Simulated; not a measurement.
# Relaxation around Cd on the Li site in Li₂CdCl₄

Cd on the Li site in Li₂CdCl₄, a crystal with space group Imma: neutral, in a supercell of 56 atoms whose total spin moment was set to 1 μB. The atoms were relaxed with PBEsol.

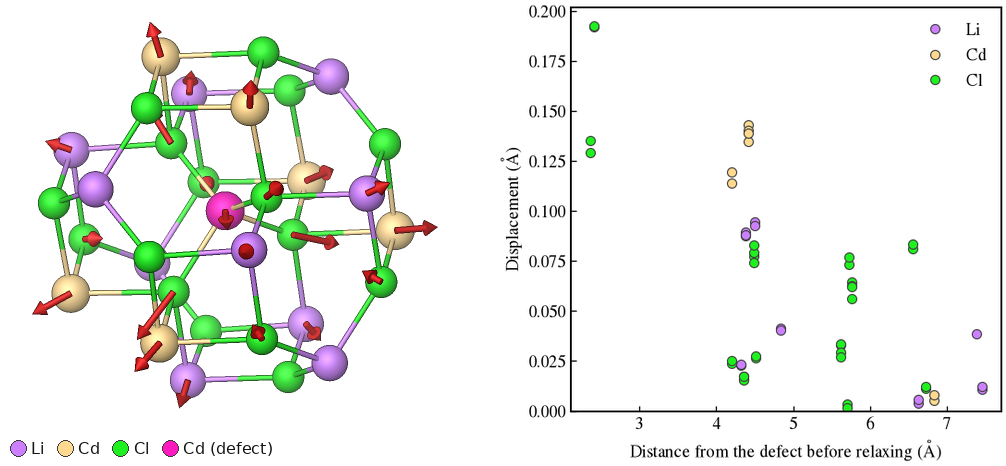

Left: the surroundings of the defect before relaxing, with arrows 8 times as long as the displacements. Right: how far each other atom moves.

The nearest neighbours of the Cd atom are four Cl. Their distance from it grows from 2.39 to 2.55 Å on average. The largest displacement of another atom is 0.19 Å; beyond 5.3 Å, half the shortest distance between a defect and its periodic image, no atom moves by more than 0.09 Å.

Measured cost: 3 min on 4 threads of Arm Neoverse V1, shared host (relaxation of atoms, PBEsol, spin-polarised, Li15Cd9Cl32, 56 atoms, k-mesh 1×1×1, cutoff 420 eV).
